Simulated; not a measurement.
# Bands by layer and vacuum level of the (100) face of hcp Re (12-atom slab), part 3 of 3

Aim: the bands that angle-resolved photoemission would see on the (100) face of hcp Re (12-atom slab), and the vacuum level. Spin–orbit coupling is left out of the bands unless a step names it.

DFT, PBEsol, plane-wave PAW, default files, scalar-relativistic.

So far, work function, upper face (eV): step 3 (relaxing the atoms) 4.80.

## 4. Layer-resolved bands, DOS and potential (continued)

The planar mean, electrostatic potential oscillates, so the rows of the table below give means over windows of 2.38 Å about each position, cut where the curve ends. Its maxima inside the range that stand out by 2 % of the span (Å: eV): 8.6: -6.67, 11.0: -6.24, 13.4: -6.23, 15.8: -6.24, 18.1: -6.67. Its minima: 7.4: -21.7, 9.8: -20.4, 12.2: -19.9, 14.6: -19.9, 16.9: -20.4, 19.3: -21.7.

From the Fermi level. Planar mean, electrostatic potential against z; means over each step:

```csv
z (Å),"planar mean, electrostatic potential (eV)"
1.19,4.78
3.57,4.77
5.95,-1.07
8.33,-14.3
10.71,-13.4
13.09,-13.2
15.47,-13.3
17.85,-14.0
20.23,-7.14
22.61,4.71
24.99,4.78
```

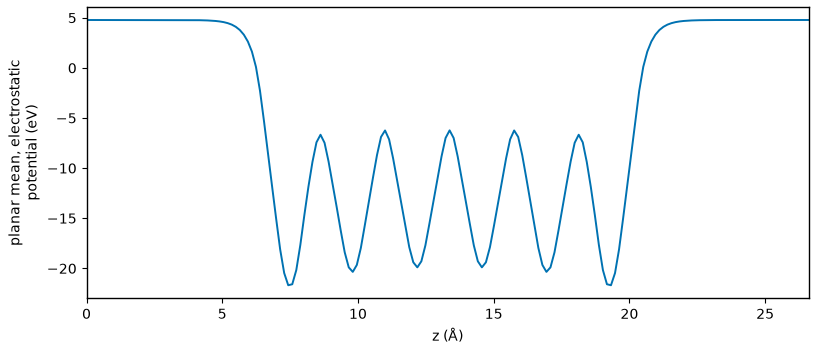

Planar mean, electrostatic potential against z.

Shapes are the site's partial DOS without matrix elements, which overweights lines from ligand s bands. Intensity, Re L-beta5 against emission energy less the core level's binding energy, zero at the Fermi level; read off at these points:

```csv
emission energy less the core level's binding energy (eV),"intensity, Re L-beta5 (% of the unpolarised maximum)"
-11.0,14.4
-10.0,18.8
-9.0,25.3
-8.0,35.1
-7.0,48.7
-6.0,64.9
-5.0,80.4
-4.0,92.3
-3.0,99.1
-2.5,100.0
-2.0,98.8
-1.0,89.1
0.0,70.9
1.0,51.3
```

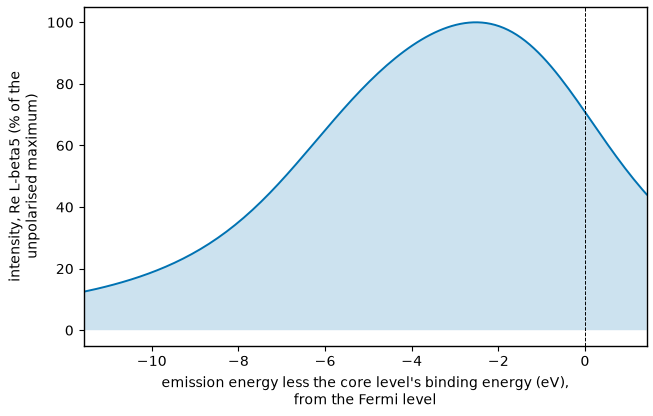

Intensity, Re L-beta5 against emission energy less the core level's binding energy.

Sums over each group's atoms; left-over states aren't shared out by site. Site centres, by row:

```csv
group,element,shell,occupied states,centre of occupied part (eV),centre up to the window's top (eV)
layer 1,Re,6s,0.9744,-4.162,-3.728
layer 1,Re,5d,5.891,-2.526,-2.16
layer 2,Re,6s,0.9646,-4.618,-4.386
layer 2,Re,5d,5.871,-2.825,-2.503
layer 3,Re,6s,0.8758,-5.587,-5.374
layer 3,Re,5d,5.834,-3.277,-2.938
middle,Re,6s,3.523,-5.339,-5.165
middle,Re,5d,23.53,-2.944,-2.661
other layers,Re,6s,4.531,-5.078,-4.827
other layers,Re,5d,29.37,-2.944,-2.614
```

Window up to 0.8 eV. Shell moments, by row:

```csv
element,shell,occupied states an atom,centre of occupied part (eV),rms width of occupied part (eV),centre up to the window's top (eV),rms width up to the window's top (eV)
Re,6s,0.9057,-5.08,2.452,-4.836,2.652
Re,6p*,0.22,-2.479,1.982,-1.958,2.12
Re,5d,5.875,-2.927,1.806,-2.608,1.983
```

The spectra weight each projected shell by its atomic cross section (Dirac–Hartree–Slater) and angular factor, for linear light with the analyser at 30° from the polarisation. Broadening, on top of any smearing of the DOS itself: a Gaussian of 0.2 eV and a Lorentzian of 0.05 eV plus 0.03 times the binding energy (full widths), Fermi edge at 300 K. Each atom is damped by exp[−depth/(λ cos θ)], θ = 0° from the normal, λ from the universal curve. Curves are cut 10 eV under the photon energy, above any shell that the free atom's threshold puts out of reach, or at the lower edge of the window: 11.2 eV at 21.2 eV, 11.6 eV at 150 eV, 11.6 eV at 1486.7 eV, 11.6 eV at 2984.3 eV and 11.6 eV at 5414.7 eV. A star in tables and legends marks shells that hold the states left over by the projection (2.1 % of the filled ones), a stand-in for orbitals that the files don't project on. Dipole terms alone, which is rough above 3 keV; no background, satellites or final-state effects.

How the area divides among the shells (%):

```csv
shell,21.2 eV,150 eV,1486.7 eV,2984.3 eV,5414.7 eV
Re 6s,0.1,6.6,2.8,3.9,6.6
Re 5d,99.6,93.2,97.0,95.8,92.9
```

Regions along c: top from 17.0 to 23.6 Å, middle from 10.7 to 16.0 Å.

States with weight above 0.08 nearest the zero at Y of the zone, within the window kept, -8.0 to 1.1 eV (levels that the program groups as degenerate share a row):

```csv
E (eV),"weight, total","weight, top","weight, middle"
-1.72,2.00,0.40,0.82
-1.60,2.00,0.41,0.88
-1.34,2.00,0.83,0.18
-1.28,2.00,0.56,0.54
-0.68,2.00,0.67,0.47
-0.53,2.00,0.53,0.83
0.09,2.00,0.41,0.72
0.20,2.00,0.51,0.81
0.32,2.00,0.19,1.21
0.48,2.00,0.93,0.10
```

States with weight above 0.08 nearest the zero at S of the zone, within the window kept, -8.0 to 1.1 eV (levels that the program groups as degenerate share a row):

```csv
E (eV),"weight, total","weight, top","weight, middle"
-2.02,2.00,0.42,0.92
-1.60,2.00,0.48,0.79
-1.02,2.00,0.52,0.54
-0.85,2.00,0.45,0.93
-0.31,2.00,0.67,0.41
0.04,2.00,0.44,0.91
0.12,2.00,0.48,0.67
0.14,2.00,0.39,1.02
0.61,2.00,0.43,0.94
0.94,2.00,0.58,0.57
```

The largest force component on a free atom is 0.025 eV/Å, so the atoms are at rest for these settings too. At the Fermi level the DOS is 11.29 states/eV a cell, and on the broadened curves Re 5d holds 87 % of the total there.

## 5. What came out

* work function: 4.78 eV
* Re 5d centre of the filled part above −10 eV, from the plotted curve, middle: -2.95 eV
* Re 5d centre of the filled part above −10 eV, from the plotted curve, layer 1: -2.54 eV
* Re 5d centre of the filled part above −10 eV, from the plotted curve, layer 3: -3.29 eV

The Fermi level of the (100) face of hcp Re (12-atom slab) lies 4.78 eV below the vacuum. Only the strongest levels a point were stored, too few to count surface states. At 21.2 eV the valence spectrum has its highest listed peaks within 10.8 eV at 1.4 eV (Re 5d), 3.2 eV (Re 5d), 4.2 eV (Re 5d) and 5.2 eV (Re 5d). At 1486.7 eV the valence spectrum has its highest listed peaks within 11.2 eV at 0.9 eV (Re 5d), 1.4 eV (Re 5d), 3.2 eV (Re 5d), 4.2 eV (Re 5d) and 5.2 eV (Re 5d). The shell named is the one with most of the intensity, cross sections included, not always the one with most states there. Spin–orbit coupling is left out, which matters for the heavy atoms here. The slab's own atoms span 12.4 Å, so bulk bands appear as a few quantum-well levels, and states of the two faces can mix.

Run times and hardware (PBEsol, Re, cutoff 420 eV), all on 4 threads of Intel Xeon at 2.50GHz (Skylake/Cascade Lake), shared host:

| run | atoms | k-mesh | wall time |
| --- | --- | --- | --- |
| SCF | 2 | 12×12×6 | 1.7 s |
| relaxation of atoms | 12 | 12×8×1 | 2.1 min |
| SCF, states at listed k-points, fields at the nuclei and DOS | 12 | 14×8×1 | 80 s |

[Logs are printed without paths, hosts, clocks, repeated set-up lines and the standing remarks that a program may print on its own settings, such as how far it seeks lower states.]

[Hosts, paths, dates, database ids (printed as entryN), source tags and the programs' standing remarks are cut or masked in the printed files.]

[Maps of the electrostatic potential energy from the program leave out the sawtooth potential of an applied field or a dipole correction, so their vacuum need not be flat; work functions include it.]
